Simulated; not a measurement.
# NbAs: what the fields show

```
CELL_PARAMETERS angstrom
-3.41718 3.41718 0.00000
3.48622 3.48622 0.00000
0.00000 0.00000 -11.68000
ATOMIC_POSITIONS crystal
Nb 0.00000 0.00000 0.50000
Nb 0.50000 0.50000 0.50000
Nb 0.00000 0.50000 0.00000
Nb 0.50000 0.00000 0.00000
Nb 0.25000 0.25000 0.75000
Nb 0.75000 0.75000 0.75000
Nb 0.25000 0.75000 0.25000
Nb 0.75000 0.25000 0.25000
As 0.00000 0.50000 0.58400
As 0.50000 0.00000 0.58400
As 0.00000 0.00000 0.08400
As 0.50000 0.50000 0.08400
As 0.25000 0.75000 0.83400
As 0.75000 0.25000 0.83400
As 0.25000 0.25000 0.33400
As 0.75000 0.75000 0.33400
```

Space group Fdd2; computed pressure about 3 GPa in this cell.

Method: Kohn-Sham DFT of a periodic cell, PBE, built-in PAW.

The density is the valence pseudo-density of a PAW calculation; it isn't the true density close to the nuclei.

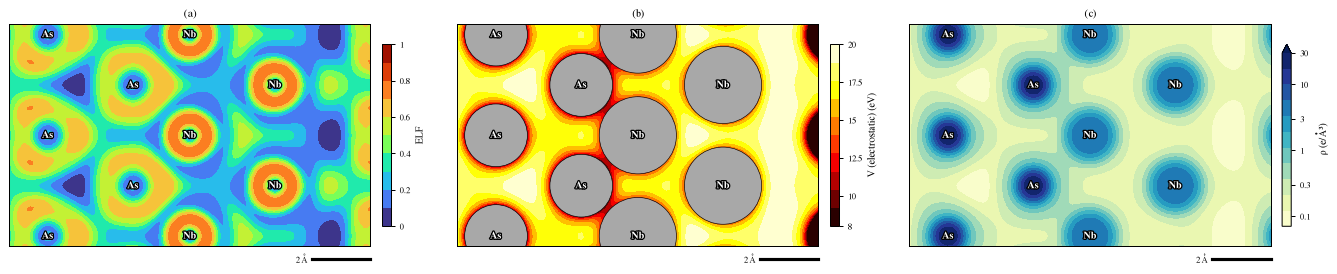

Figure 1. (a) electron localisation function; (b) electrostatic potential (local pseudopotential plus Hartree) felt by an electron; (c) valence electron density on the (11̄0) plane of the conventional cell. Grey discs cover the atomic cores in the potential map.

### What does the map show?

- Atoms in the plane: Nb and As.
- Nb–As (2.60 Å): ρ at the midpoint is about 0.42 e/Å³; the ELF is about 0.40 at the midpoint.
- Between the atoms the lowest density in this plane is 0.07 e/Å³.
- The features right at Nb lie inside the PAW spheres, where the map follows smoothed inner orbitals and isn't to be read closely.
- Outside the cores the potential energy rises away from the atoms and is highest about 2.1 Å from the nearest atoms; its zero is arbitrary.

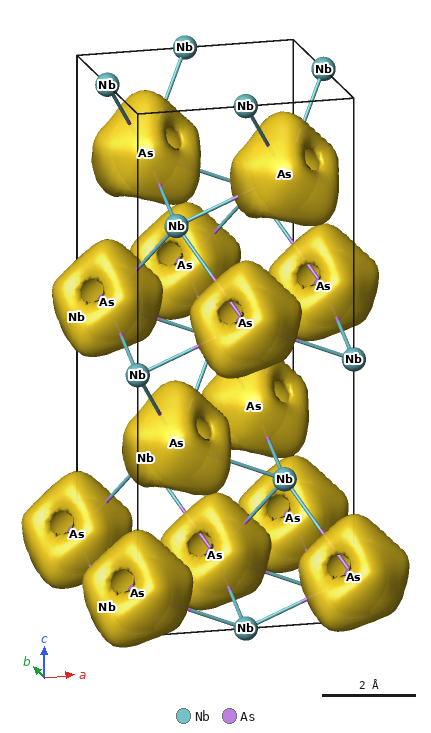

Figure 2. Isosurface of the ELF at 0.6 (yellow), seen slightly off an axis. Core shells and regions of very low density are left out. Sticks mark near contacts.

### Where are the electrons localised?

The surface consists of eight regions wrapped around As (the valence shell of each), counted in one cell of 16 atoms. Regions shared between cells count once.


 Nb–As (2.65 Å): the ELF is about 0.40 at the midpoint.

### Does the calculation make it a metal, or give it a gap?

It is gapless in this calculation (a metal or semimetal).

Run time: the PBE band structure behind this (4 atoms in its input) needed 27 s of wall time on 2 threads of Intel Xeon Platinum 8259CL (Skylake/Cascade Lake), with a peak memory of 0.71 GiB. The command was `dft run input.yaml --threads 2 --pin off --max-ram 5632MiB --backend cpu --events-out ev --progress --plain --runs-dir out`. The host was shared, and the program was a development build.
